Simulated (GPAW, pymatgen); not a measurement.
# Which functional gets the lattice constants of SnTe right?

SnTe (space group Fm3̄m, No. 225), with a = 6.320 Å, as measured (Russian Journal of Inorganic Chemistry 31, 729 (1986)). The cell and the atoms were relaxed at zero pressure with three functionals in GPAW.

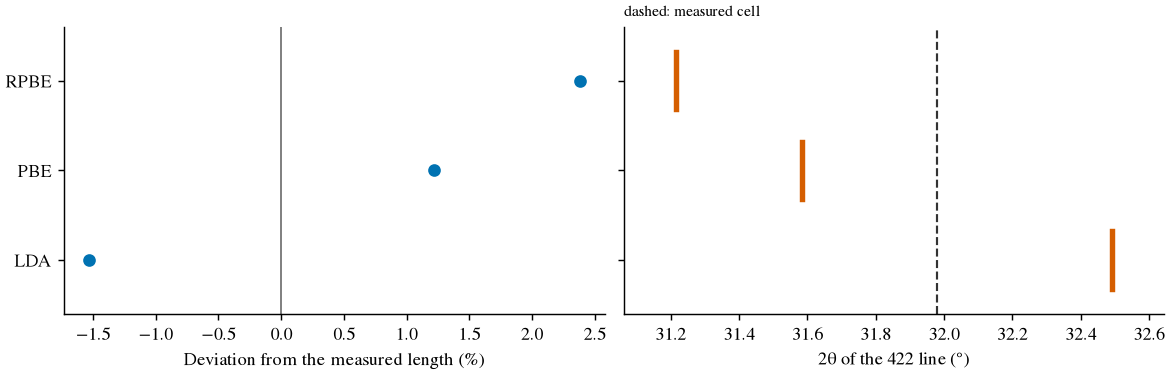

PBE comes closest to the measured volume (+3.7 %); LDA gives the smallest cell (−4.5 %) and RPBE the largest (+7.3 %). In a powder pattern that matters: with Mo Kα radiation (0.7107 Å) the (422) line stands at 31.98° for the measured cell and between 31.22° and 32.49° for the computed ones, a smaller cell giving the larger angle. The computed cells leave out thermal expansion and zero-point motion, which usually make a real cell slightly larger; the temperature of the measurement isn't recorded.

| functional | a (Å) | volume (%) |
| --- | --- | --- |
| measured | 6.320 |  |
| LDA | 6.223 | −4.5 |
| PBE | 6.397 | +3.7 |
| RPBE | 6.471 | +7.3 |

Wall times of the underlying runs (SnTe), on shared hosts:

| program | run | level | atoms | k-mesh | cutoff | hardware | wall time |
| --- | --- | --- | --- | --- | --- | --- | --- |
| pymatgen | X-ray powder pattern | – | – | – | – | 4 threads of Arm Neoverse V2 | 1.6 s |
| GPAW | relaxation | LDA | 2 | 9×9×9 | 700 eV | 4 MPI ranks of Arm Neoverse V2 | 23 s |
| GPAW | relaxation | PBE | 2 | 9×9×9 | 700 eV | 4 MPI ranks of Arm Neoverse V2 | 24 s |
| GPAW | relaxation | RPBE | 2 | 9×9×9 | 700 eV | 4 MPI ranks of Arm Neoverse V2 | 25 s |
